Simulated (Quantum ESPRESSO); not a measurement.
# Neighbours in LaS, shell by shell

LaS, cubic, space group Fm3̄m (No. 225), a = 5.743 Å. This is the relaxed structure, by PBEsol with D3(BJ) dispersion in Quantum ESPRESSO.

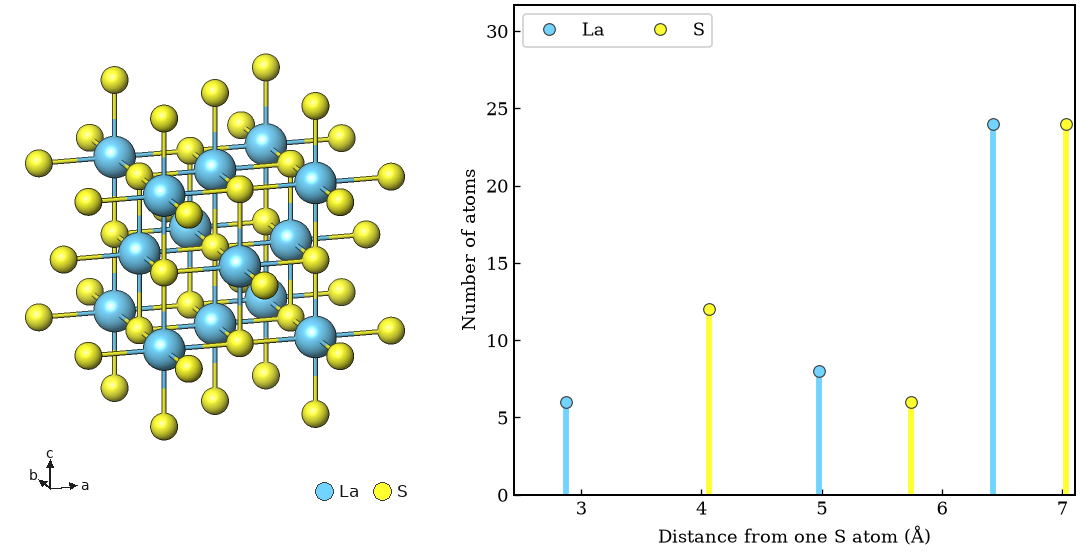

Counting outward from one S, the atoms come in shells: 6 La at 2.87 Å, 12 S at 4.06 Å, 8 La at 4.97 Å and 6 S at 5.74 Å. A pair distribution function has its peaks at these distances, each broadened by the atoms' motion. The nearest other S atoms lie 4.06 Å away, 1.41 times as far as the first shell.

```
distance (Å)  element  atoms
       2.871       La      6
       4.061        S     12
       4.973       La      8
       5.743        S      6
       6.421       La     24
       7.034        S     24
```

The relaxed cell's volume is 5.6 % smaller than the measured one.

The run (Quantum ESPRESSO's pw.x, cell relaxation, PBEsol-D3(BJ), LaS, 2 atoms, k-mesh 8×8×8, cutoff 544.2 eV) took 1.8 min on 3 MPI ranks of Intel Xeon at 2.80GHz (Skylake/Cascade Lake), shared host.

[This study's Quantum ESPRESSO runs used version 7.5.]
